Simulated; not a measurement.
**Si₂PH (singlet): PBE, r2SCAN, PBE0, B3LYP, CAM-B3LYP, wB97M-V over vertical spin and charge gaps and displaced geometries, cc-pVDZ**

Aim: run Si₂PH (singlet) with these functionals over vertical spin and charge gaps and displaced geometries, and hold them against the top wave-function level at the same points.

Computed with an electronic-structure code, Gaussian basis. Level: cc-pVDZ, all electrons in the functionals.

The runs, in order: PBE, r2SCAN, PBE0, B3LYP, CAM-B3LYP, wB97M-V, at charge 0, singlet; charge 0, triplet; charge 1, doublet; displaced geometry v1; displaced geometry v2 (not every functional at every point).

18 further runs of the same task are left out: 7 that didn't finish, 11 set aside as unsound or not needed.

**1. The system**

The geometry is a PBE0/def2-TZVP stationary point (not a proven minimum).

4 atoms, charge 0, spin multiplicity 1.

Atoms are counted from 1 here; the program's logs count them from 0.

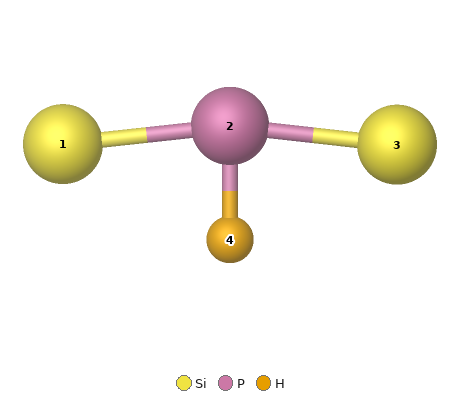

The structure; silicon yellow, phosphorus pink, hydrogen amber; atoms are numbered from 1 in the order of the file.

No dispersion term is added; wB97M-V holds VV10 nonlocal correlation. B3LYP takes the VWN-RPA correlation.

The geometry shown and the zero of energy belong to the point charge 0, singlet. The yardstick, UCCSD(T), and other wave-function levels (R restricted, U unrestricted, valence and pair active spaces) come from earlier runs.

**2. PBE, charge 0, singlet**

Input file in.yaml:

```yaml
crystal:
  periodic: [false, false, false]
  atoms:
    - {symbol: Si, position_ang: [0.000000, 0.068696, 2.125663]}
    - {symbol: P, position_ang: [0.000000, -0.166364, 0.000000]}
    - {symbol: Si, position_ang: [0.000000, 0.068696, -2.125663]}
    - {symbol: H, position_ang: [-0.000001, 1.283999, 0.000000]}
basis:
  gaussian: {orbitals: cc-pVDZ}
magnetization: {spin_polarized: true, initial_magnetization: 0}
hamiltonian: {xc: {name: PBE}}
output: {orbitals: {seedname: orbitals}}
```

On the command line:

```console
$ dft run in.yaml --threads 1 --pin off --events-out ev --progress --plain --max-ram 2393MiB
```

Standard output (excerpt; [...] marks lines left out):

```text
Functional definition: PBE
  name "PBE"
  cite "Perdew, Burke & Ernzerhof, Phys. Rev. Lett. 77, 3865 (1996) doi:10.1103/PhysRevLett.77.3865"
  parent pbe
[...]
606 factors; integrals over basis functions are off by at most 1.4e-3 eV
[...]
mean field -25044.21919003 eV, -920.3580796522 hartree, gradient 2.1e-6 eV, S^2 0.975328; 20 other end points of the search recorded, 0 dependent functions left out
reference -25044.21922223 eV, -920.3580808353 hartree; 22, 22 occupied and 37, 37 virtual orbitals, 606 factors
Total energy: -25044.21922223 eV, -920.3580808353 hartree
```

It took 23 s on 1 thread of Arm Neoverse V1, shared host.

From the report: ⟨S²⟩ of the determinant 0.975 (pure singlet: 0.00). The determinant is far from a pure spin state, so its energy mixes those of several spin states (harmless only where they are near-degenerate, as at dissociation).

**3. PBE, charge 0, triplet**

in.yaml: that of step 2 with these lines changed.

```diff
@@ -9,3 +9,3 @@
   gaussian: {orbitals: cc-pVDZ}
-magnetization: {spin_polarized: true, initial_magnetization: 0}
+magnetization: {spin_polarized: true, initial_magnetization: 2}
 hamiltonian: {xc: {name: PBE}}
```

Same command.

Standard output (excerpt; [...] marks lines left out):

```text
Functional definition: PBE
  name "PBE"
  cite "Perdew, Burke & Ernzerhof, Phys. Rev. Lett. 77, 3865 (1996) doi:10.1103/PhysRevLett.77.3865"
  parent pbe
[...]
606 factors; integrals over basis functions are off by at most 1.4e-3 eV
[...]
mean field -25044.37508248 eV, -920.3638085939 hartree, gradient 8.7e-5 eV, S^2 2.024367; 3 other end points of the search recorded, 0 dependent functions left out
reference -25044.37511609 eV, -920.3638098292 hartree; 23, 21 occupied and 36, 38 virtual orbitals, 606 factors
Total energy: -25044.37511609 eV, -920.3638098292 hartree
```

It took 3.6 s on 1 thread of Arm Neoverse V1, shared host.

From the report: ⟨S²⟩ of the determinant 2.024 (pure triplet: 2.00).

From charge 0, singlet: -0.156 eV.

**4. PBE, charge 1, doublet**

in.yaml: that of step 3 with these lines changed.

```diff
@@ -9,3 +9,4 @@
   gaussian: {orbitals: cc-pVDZ}
-magnetization: {spin_polarized: true, initial_magnetization: 2}
+total_charge: 1
+magnetization: {spin_polarized: true, initial_magnetization: 1}
 hamiltonian: {xc: {name: PBE}}
```

Launched as before.

Standard output (excerpt; [...] marks lines left out):

```text
Functional definition: PBE
  name "PBE"
  cite "Perdew, Burke & Ernzerhof, Phys. Rev. Lett. 77, 3865 (1996) doi:10.1103/PhysRevLett.77.3865"
  parent pbe
[...]
606 factors; integrals over basis functions are off by at most 1.4e-3 eV
[...]
mean field -25037.27235253 eV, -920.1027880828 hartree, gradient 9.0e-7 eV, S^2 0.756427; 4 other end points of the search recorded, 0 dependent functions left out
reference -25037.27238458 eV, -920.1027892605 hartree; 22, 21 occupied and 37, 38 virtual orbitals, 606 factors
Total energy: -25037.27238458 eV, -920.1027892605 hartree
```

It took 5 s on 1 thread of Arm Neoverse V1, shared host.

From the report: ⟨S²⟩ of the determinant 0.756 (pure doublet: 0.75).

From charge 0, singlet: +6.947 eV.

**5. PBE, displaced geometry v1**

Input file in.yaml:

```yaml
crystal:
  periodic: [false, false, false]
  atoms:
    - {symbol: Si, position_ang: [-0.014087, 0.060839, 2.146986]}
    - {symbol: P, position_ang: [-0.014920, -0.190363, 0.010170]}
    - {symbol: Si, position_ang: [0.033044, 0.104007, -2.158107]}
    - {symbol: H, position_ang: [-0.069734, 1.256496, -0.002641]}
basis:
  gaussian: {orbitals: cc-pVDZ}
magnetization: {spin_polarized: true, initial_magnetization: 0}
hamiltonian: {xc: {name: PBE}}
output: {orbitals: {seedname: orbitals}}
```

Launched as before.

Standard output (excerpt; [...] marks lines left out):

```text
Functional definition: PBE
  name "PBE"
  cite "Perdew, Burke & Ernzerhof, Phys. Rev. Lett. 77, 3865 (1996) doi:10.1103/PhysRevLett.77.3865"
  parent pbe
[...]
606 factors; integrals over basis functions are off by at most 1.4e-3 eV
[...]
mean field -25044.25418403 eV, -920.3593656579 hartree, gradient 9.1e-6 eV, S^2 0.979141; 11 other end points of the search recorded, 0 dependent functions left out
reference -25044.25421616 eV, -920.3593668387 hartree; 22, 22 occupied and 37, 37 virtual orbitals, 606 factors
Total energy: -25044.25421616 eV, -920.3593668387 hartree
```

Run time: 11 s. Hardware: 1 thread of Arm Neoverse V1, shared host.

From the report: ⟨S²⟩ of the determinant 0.979 (pure singlet: 0.00). The determinant is far from a pure spin state, so its energy mixes those of several spin states (harmless only where they are near-degenerate, as at dissociation).

From charge 0, singlet: -0.035 eV.

**6. PBE, displaced geometry v2**

Input file in.yaml:

```yaml
crystal:
  periodic: [false, false, false]
  atoms:
    - {symbol: Si, position_ang: [0.086108, 0.074323, 2.120255]}
    - {symbol: P, position_ang: [-0.078767, -0.152363, 0.006185]}
    - {symbol: Si, position_ang: [-0.002146, 0.050273, -2.127658]}
    - {symbol: H, position_ang: [0.080961, 1.210306, 0.016219]}
basis:
  gaussian: {orbitals: cc-pVDZ}
magnetization: {spin_polarized: true, initial_magnetization: 0}
hamiltonian: {xc: {name: PBE}}
output: {orbitals: {seedname: orbitals}}
```

The command is unchanged.

Standard output (excerpt; [...] marks lines left out):

```text
Functional definition: PBE
  name "PBE"
  cite "Perdew, Burke & Ernzerhof, Phys. Rev. Lett. 77, 3865 (1996) doi:10.1103/PhysRevLett.77.3865"
  parent pbe
[...]
606 factors; integrals over basis functions are off by at most 1.3e-3 eV
[...]
mean field -25044.12832244 eV, -920.3547403296 hartree, gradient 2.0e-6 eV, S^2 0.976460; 11 other end points of the search recorded, 0 dependent functions left out
reference -25044.12835463 eV, -920.3547415129 hartree; 22, 22 occupied and 37, 37 virtual orbitals, 606 factors
Total energy: -25044.12835463 eV, -920.3547415129 hartree
```

Wall time 12 s (1 thread of Arm Neoverse V1, shared host).

From the report: ⟨S²⟩ of the determinant 0.976 (pure singlet: 0.00). The determinant is far from a pure spin state, so its energy mixes those of several spin states (harmless only where they are near-degenerate, as at dissociation).

From charge 0, singlet: +0.091 eV.

**7. r2SCAN, charge 0, singlet**

Input file in.yaml:

```yaml
crystal:
  periodic: [false, false, false]
  atoms:
    - {symbol: Si, position_ang: [0.000000, 0.068696, 2.125663]}
    - {symbol: P, position_ang: [0.000000, -0.166364, 0.000000]}
    - {symbol: Si, position_ang: [0.000000, 0.068696, -2.125663]}
    - {symbol: H, position_ang: [-0.000001, 1.283999, 0.000000]}
basis:
  gaussian: {orbitals: cc-pVDZ}
magnetization: {spin_polarized: true, initial_magnetization: 0}
hamiltonian: {xc: {name: r2SCAN}}
```

Launched as before.

Standard output (excerpt; [...] marks lines left out):

```text
Functional definition: r2SCAN
  name "r2SCAN"
  cite "Furness, Kaplan, Ning, Perdew & Sun, J. Phys. Chem. Lett. 11, 8208 (2020) doi:10.1021/acs.jpclett.0c02405"
  cite "Furness, Kaplan, Ning, Perdew & Sun, J. Phys. Chem. Lett. 11, 9248 (2020) doi:10.1021/acs.jpclett.0c03077"
  parent r2scan
[...]
606 factors; integrals over basis functions are off by at most 1.4e-3 eV
[...]
mean field -25054.16551416 eV, -920.7236003220 hartree, gradient 9.8e-7 eV, S^2 1.031065; 19 other end points of the search recorded, 0 dependent functions left out
reference -25054.16552450 eV, -920.7236007022 hartree; 22, 22 occupied and 37, 37 virtual orbitals, 606 factors
Total energy: -25054.16552450 eV, -920.7236007022 hartree
```

Run time: 67 s. Hardware: 1 thread of Arm Neoverse V1, shared host.

From the report: ⟨S²⟩ of the determinant 1.031 (pure singlet: 0.00). The determinant is far from a pure spin state, so its energy mixes those of several spin states (harmless only where they are near-degenerate, as at dissociation).

**8. r2SCAN, charge 0, triplet**

in.yaml: that of step 7 with these lines changed.

```diff
@@ -9,3 +9,4 @@
   gaussian: {orbitals: cc-pVDZ}
-magnetization: {spin_polarized: true, initial_magnetization: 0}
+magnetization: {spin_polarized: true, initial_magnetization: 2}
 hamiltonian: {xc: {name: r2SCAN}}
+output: {forces: true}
```

The command is unchanged.

Standard output:

```text
Functional definition: r2SCAN
  name "r2SCAN"
  cite "Furness, Kaplan, Ning, Perdew & Sun, J. Phys. Chem. Lett. 11, 8208 (2020) doi:10.1021/acs.jpclett.0c02405"
  cite "Furness, Kaplan, Ning, Perdew & Sun, J. Phys. Chem. Lett. 11, 9248 (2020) doi:10.1021/acs.jpclett.0c03077"
  parent r2scan
  parameter k0 = 0.174
  parameter k1 = 0.065
  parameter a1 = 4.9479
  exchange = r2scan_x(k0 = k0, k1 = k1, a1 = a1)
  correlation = r2scan_c
606 factors; integrals over basis functions are off by at most 1.4e-3 eV
mean field evaluation 1: about -25053.2026 eV, gradient 1.1e1 eV
mean field evaluation 2: about -25050.9812 eV, gradient 2.0e1 eV
mean field evaluation 4: about -25054.2778 eV, gradient 9.8e-1 eV
mean field evaluation 8: about -25054.2864 eV, gradient 3.0e-2 eV
mean field evaluation 16: about -25054.2864 eV, gradient 4.4e-5 eV
mean field evaluation 32: about -25052.9109 eV, gradient 1.9e0 eV
mean field -25054.28644936 eV, -920.7280446088 hartree, gradient 4.4e-5 eV, S^2 2.051902; 3 other end points of the search recorded, 0 dependent functions left out
the calculation of the forces begins
reference -25054.28645996 eV, -920.7280449981 hartree; 23, 21 occupied and 36, 38 virtual orbitals, 606 factors
Total energy: -25054.28645996 eV, -920.7280449981 hartree
Atom 0 at     0.000000     0.068696     2.125663 Å, force    -0.000000     0.035437     0.746193 eV/Å
Atom 1 at     0.000000    -0.166364     0.000000 Å, force     0.000000    -0.167152    -0.000000 eV/Å
Atom 2 at     0.000000     0.068696    -2.125663 Å, force    -0.000000     0.035437    -0.746193 eV/Å
Atom 3 at    -0.000001     1.283999     0.000000 Å, force    -0.000000     0.096278     0.000000 eV/Å
Dipole moment:    -0.000000     0.034077     0.000000 e Å
```

It took 12 s on 1 thread of Arm Neoverse V1, shared host.

From the report: ⟨S²⟩ of the determinant 2.052 (pure triplet: 2.00).

From charge 0, singlet: -0.121 eV.

**9. r2SCAN, charge 1, doublet**

in.yaml: that of step 8 with these lines changed.

```diff
@@ -9,3 +9,4 @@
   gaussian: {orbitals: cc-pVDZ}
-magnetization: {spin_polarized: true, initial_magnetization: 2}
+total_charge: 1
+magnetization: {spin_polarized: true, initial_magnetization: 1}
 hamiltonian: {xc: {name: r2SCAN}}
```

The command is unchanged.

Standard output:

```text
Functional definition: r2SCAN
  name "r2SCAN"
  cite "Furness, Kaplan, Ning, Perdew & Sun, J. Phys. Chem. Lett. 11, 8208 (2020) doi:10.1021/acs.jpclett.0c02405"
  cite "Furness, Kaplan, Ning, Perdew & Sun, J. Phys. Chem. Lett. 11, 9248 (2020) doi:10.1021/acs.jpclett.0c03077"
  parent r2scan
  parameter k0 = 0.174
  parameter k1 = 0.065
  parameter a1 = 4.9479
  exchange = r2scan_x(k0 = k0, k1 = k1, a1 = a1)
  correlation = r2scan_c
606 factors; integrals over basis functions are off by at most 1.4e-3 eV
mean field evaluation 1: about -25042.1488 eV, gradient 2.5e1 eV
mean field evaluation 2: about -25025.7488 eV, gradient 4.9e1 eV
mean field evaluation 4: about -25046.9929 eV, gradient 1.7e0 eV
mean field evaluation 8: about -25047.0134 eV, gradient 3.1e-2 eV
mean field evaluation 16: about -25047.0134 eV, gradient 3.9e-5 eV
mean field evaluation 32: about -25046.8353 eV, gradient 2.0e-5 eV
mean field -25047.01344708 eV, -920.4607667049 hartree, gradient 5.1e-6 eV, S^2 0.763048; 5 other end points of the search recorded, 0 dependent functions left out
the calculation of the forces begins
reference -25047.01345809 eV, -920.4607671091 hartree; 22, 21 occupied and 37, 38 virtual orbitals, 606 factors
Total energy: -25047.01345809 eV, -920.4607671091 hartree
Atom 0 at     0.000000     0.068696     2.125663 Å, force    -0.000000     0.072243     1.067525 eV/Å
Atom 1 at     0.000000    -0.166364     0.000000 Å, force     0.000000    -0.321593     0.000000 eV/Å
Atom 2 at     0.000000     0.068696    -2.125663 Å, force    -0.000000     0.072243    -1.067525 eV/Å
Atom 3 at    -0.000001     1.283999     0.000000 Å, force    -0.000000     0.177107    -0.000000 eV/Å
Dipole moment:    -0.000000     0.090466     0.000000 e Å
```

Run time: 14 s. Hardware: 1 thread of Arm Neoverse V1, shared host.

From the report: ⟨S²⟩ of the determinant 0.763 (pure doublet: 0.75).

From charge 0, singlet: +7.152 eV.

**10. r2SCAN, displaced geometry v1**

Input file in.yaml:

```yaml
crystal:
  periodic: [false, false, false]
  atoms:
    - {symbol: Si, position_ang: [-0.014087, 0.060839, 2.146986]}
    - {symbol: P, position_ang: [-0.014920, -0.190363, 0.010170]}
    - {symbol: Si, position_ang: [0.033044, 0.104007, -2.158107]}
    - {symbol: H, position_ang: [-0.069734, 1.256496, -0.002641]}
basis:
  gaussian: {orbitals: cc-pVDZ}
magnetization: {spin_polarized: true, initial_magnetization: 0}
hamiltonian: {xc: {name: r2SCAN}}
```

Launched as before.

Standard output (excerpt; [...] marks lines left out):

```text
Functional definition: r2SCAN
  name "r2SCAN"
  cite "Furness, Kaplan, Ning, Perdew & Sun, J. Phys. Chem. Lett. 11, 8208 (2020) doi:10.1021/acs.jpclett.0c02405"
  cite "Furness, Kaplan, Ning, Perdew & Sun, J. Phys. Chem. Lett. 11, 9248 (2020) doi:10.1021/acs.jpclett.0c03077"
  parent r2scan
[...]
606 factors; integrals over basis functions are off by at most 1.4e-3 eV
[...]
mean field -25054.18682176 eV, -920.7243833620 hartree, gradient 4.0e-6 eV, S^2 1.034980; 9 other end points of the search recorded, 0 dependent functions left out
reference -25054.18683215 eV, -920.7243837436 hartree; 22, 22 occupied and 37, 37 virtual orbitals, 606 factors
Total energy: -25054.18683215 eV, -920.7243837436 hartree
```

Run time: 23 s. Hardware: 1 thread of Arm Neoverse V1, shared host.

From the report: ⟨S²⟩ of the determinant 1.035 (pure singlet: 0.00). The determinant is far from a pure spin state, so its energy mixes those of several spin states (harmless only where they are near-degenerate, as at dissociation).

From charge 0, singlet: -0.021 eV.

**11. r2SCAN, displaced geometry v2**

Input file in.yaml:

```yaml
crystal:
  periodic: [false, false, false]
  atoms:
    - {symbol: Si, position_ang: [0.086108, 0.074323, 2.120255]}
    - {symbol: P, position_ang: [-0.078767, -0.152363, 0.006185]}
    - {symbol: Si, position_ang: [-0.002146, 0.050273, -2.127658]}
    - {symbol: H, position_ang: [0.080961, 1.210306, 0.016219]}
basis:
  gaussian: {orbitals: cc-pVDZ}
magnetization: {spin_polarized: true, initial_magnetization: 0}
hamiltonian: {xc: {name: r2SCAN}}
```

Launched as before.

Standard output (excerpt; [...] marks lines left out):

```text
Functional definition: r2SCAN
  name "r2SCAN"
  cite "Furness, Kaplan, Ning, Perdew & Sun, J. Phys. Chem. Lett. 11, 8208 (2020) doi:10.1021/acs.jpclett.0c02405"
  cite "Furness, Kaplan, Ning, Perdew & Sun, J. Phys. Chem. Lett. 11, 9248 (2020) doi:10.1021/acs.jpclett.0c03077"
  parent r2scan
[...]
606 factors; integrals over basis functions are off by at most 1.3e-3 eV
[...]
mean field -25054.08997056 eV, -920.7208241458 hartree, gradient 4.0e-6 eV, S^2 1.032353; 9 other end points of the search recorded, 0 dependent functions left out
reference -25054.08998085 eV, -920.7208245243 hartree; 22, 22 occupied and 37, 37 virtual orbitals, 606 factors
Total energy: -25054.08998085 eV, -920.7208245243 hartree
```

Wall time 32 s (1 thread of Arm Neoverse V1, shared host).

From the report: ⟨S²⟩ of the determinant 1.032 (pure singlet: 0.00). The determinant is far from a pure spin state, so its energy mixes those of several spin states (harmless only where they are near-degenerate, as at dissociation).

From charge 0, singlet: +0.076 eV.

**12. PBE0, charge 0, singlet**

Input file in.yaml:

```yaml
crystal:
  periodic: [false, false, false]
  atoms:
    - {symbol: Si, position_ang: [0.000000, 0.068696, 2.125663]}
    - {symbol: P, position_ang: [0.000000, -0.166364, 0.000000]}
    - {symbol: Si, position_ang: [0.000000, 0.068696, -2.125663]}
    - {symbol: H, position_ang: [-0.000001, 1.283999, 0.000000]}
basis:
  gaussian: {orbitals: cc-pVDZ}
magnetization: {spin_polarized: true, initial_magnetization: 0}
hamiltonian: {xc: {name: PBE0}}
output: {orbitals: {seedname: orbitals}}
```

Same command.

Standard output (excerpt; [...] marks lines left out):

```text
Functional definition: PBE0
  name "PBE0"
  cite "Adamo & Barone, J. Chem. Phys. 110, 6158 (1999) doi:10.1063/1.478522"
  cite "Perdew, Burke & Ernzerhof, Phys. Rev. Lett. 77, 3865 (1996) doi:10.1103/PhysRevLett.77.3865"
  parent pbe
[...]
606 factors; integrals over basis functions are off by at most 1.4e-3 eV
[...]
mean field -25046.07005744 eV, -920.4260977748 hartree, gradient 3.3e-6 eV, S^2 1.039669; 14 other end points of the search recorded, 0 dependent functions left out
reference -25046.07008145 eV, -920.4260986572 hartree; 22, 22 occupied and 37, 37 virtual orbitals, 606 factors
Total energy: -25046.07008145 eV, -920.4260986572 hartree
```

It took 28 s on 1 thread of Arm Neoverse V1, shared host.

From the report: ⟨S²⟩ of the determinant 1.040 (pure singlet: 0.00). The determinant is far from a pure spin state, so its energy mixes those of several spin states (harmless only where they are near-degenerate, as at dissociation).

The fields below are evaluated on a grid from the run's orbitals.

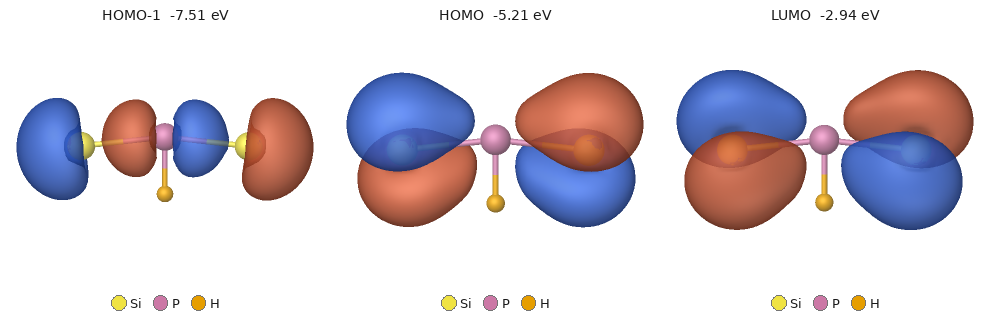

PBE0/cc-pVDZ orbitals (alpha spin) near the gap, drawn at the value that encloses 70 % of each; the two colours are the two signs.

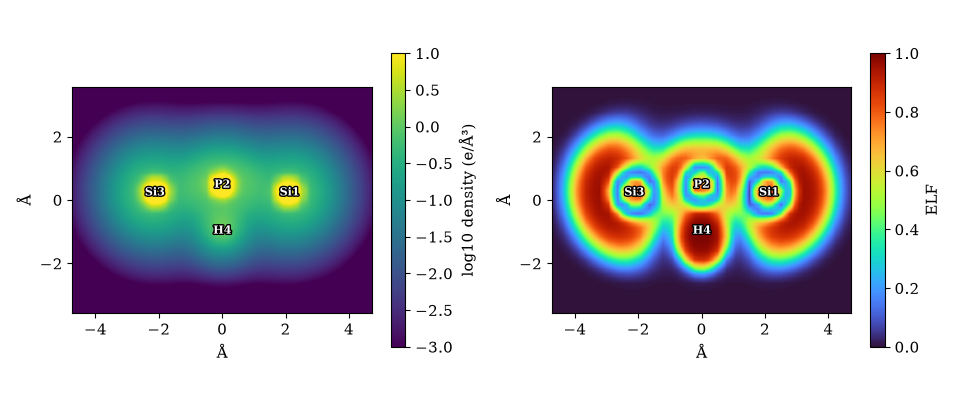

Density (left) and ELF (right) in a plane through or near 4 of the atoms.

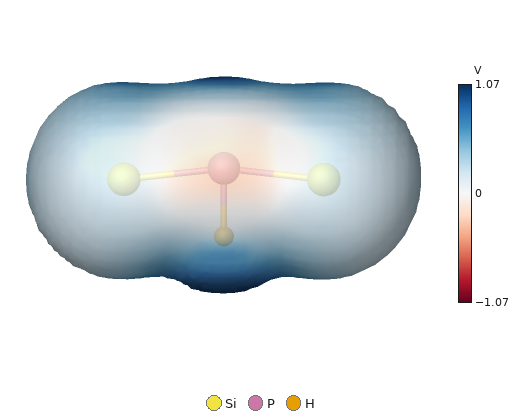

The potential that a unit positive charge feels on the 0.002 e/bohr³ surface, from -0.24 V near P2 to 1.07 V near H4.

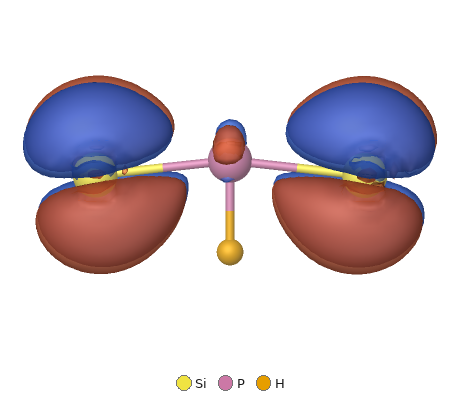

Spin density at ±0.02 e/Å³ (alpha excess blue, beta excess red).

**13. PBE0, charge 0, triplet**

in.yaml: that of step 12 with these lines changed.

```diff
@@ -9,4 +9,4 @@
   gaussian: {orbitals: cc-pVDZ}
-magnetization: {spin_polarized: true, initial_magnetization: 0}
+magnetization: {spin_polarized: true, initial_magnetization: 2}
 hamiltonian: {xc: {name: PBE0}}
-output: {orbitals: {seedname: orbitals}}
+output: {forces: true, orbitals: {seedname: orbitals}}
```

The command is unchanged.

Standard output:

```text
Functional definition: PBE0
  name "PBE0"
  cite "Adamo & Barone, J. Chem. Phys. 110, 6158 (1999) doi:10.1063/1.478522"
  cite "Perdew, Burke & Ernzerhof, Phys. Rev. Lett. 77, 3865 (1996) doi:10.1103/PhysRevLett.77.3865"
  parent pbe
  parameter a = 0.25
  parameter kappa = 0.804
  parameter beta = 0.06672455060314922
  exchange = (1 - a)*pbe_x(kappa = kappa, mu = beta*pi^2/3) + a*exact_x
  correlation = pbe_c(beta = beta)
606 factors; integrals over basis functions are off by at most 1.4e-3 eV
mean field evaluation 1: about -25045.3378 eV, gradient 9.6e0 eV
mean field evaluation 2: about -25044.7551 eV, gradient 1.3e1 eV
mean field evaluation 4: about -25046.1482 eV, gradient 5.9e-1 eV
mean field evaluation 8: about -25046.2522 eV, gradient 8.7e-2 eV
mean field evaluation 16: about -25046.2524 eV, gradient 1.3e-4 eV
mean field -25046.25239526 eV, -920.4327985663 hartree, gradient 3.3e-5 eV, S^2 2.056831; 2 other end points of the search recorded, 0 dependent functions left out
the calculation of the forces begins
reference -25046.25242038 eV, -920.4327994893 hartree; 23, 21 occupied and 36, 38 virtual orbitals, 606 factors
Total energy: -25046.25242038 eV, -920.4327994893 hartree
Atom 0 at     0.000000     0.068696     2.125663 Å, force    -0.000000     0.028267     0.617878 eV/Å
Atom 1 at     0.000000    -0.166364     0.000000 Å, force     0.000000    -0.186010    -0.000000 eV/Å
Atom 2 at     0.000000     0.068696    -2.125663 Å, force    -0.000000     0.028267    -0.617878 eV/Å
Atom 3 at    -0.000001     1.283999     0.000000 Å, force    -0.000000     0.129476    -0.000000 eV/Å
Dipole moment:    -0.000000     0.028492     0.000000 e Å
```

It took 4.8 s on 1 thread of Arm Neoverse V1, shared host.

From the report: ⟨S²⟩ of the determinant 2.057 (pure triplet: 2.00).

From charge 0, singlet: -0.182 eV.

[end of part 1 of 3]
